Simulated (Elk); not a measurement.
Program: Elk.

```
tasks
  0
  110
  115

xctype
  20

rgkmax
  8.0

gmaxvr
  16.0

lmaxapw
  10

lmaxo
  7

lmaxi
  3

nrmtscf
  2.0

nempty
  8

epspot
  1e-06

epsengy
  1e-05

maxscl
  120

hmaxvr
  6.0

lradstp
  4

swidth
  0.002

tforce
  .true.

ptnucl
  .false.

sppath
  './'

avec
  6.01688798081 0.00000000000 0.00000000000
  0.00000000000 6.01688798081 0.00000000000
  0.00000000000 0.00000000000 6.01688798081

atoms
  2
  'Nb.in'
  1
  0.000000000000 0.000000000000 0.000000000000   0.000 0.000 0.000
  'Ru.in'
  1
  0.500000000000 0.500000000000 0.500000000000   0.000 0.000 0.000

ngridk
  9 9 9
```

Launched with:
```bash
OMP_NUM_THREADS=1 elk
```

The run: NbRu (Pm-3m, 2 atoms in the cell), by DFT, PBE, all-electron APW+lo, Dirac cores, scalar-relativistic bands (Elk); R·Gmax 8, smearing of 0.054 eV, 9×9×9 k-mesh.

> Will this run converge, and how?

It did not converge: it stopped after 120 loops. The potential change stalls around 10⁻⁴ from about step 14 on.

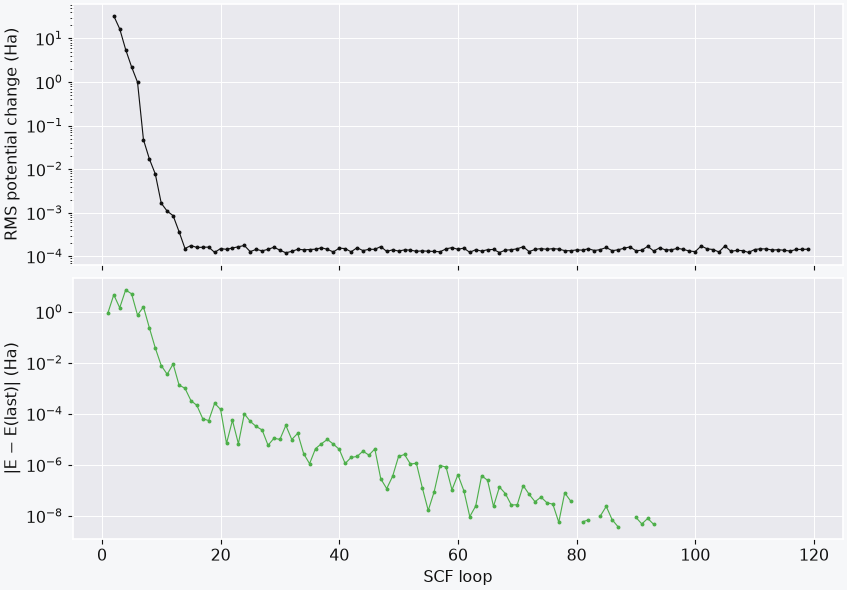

SCF loops of a calculation: RMS potential change, distance of the total energy from its last value. Energy differences below 3 × 10⁻⁹ Ha aren't drawn. The target for the potential change is 10⁻⁶ Ha, and the program also tests an averaged energy change.

The Elk run behind this (2 atoms in its input) lasted 2.9 min of wall time on one thread of Arm Neoverse N1. The host was shared, so the time is rough.
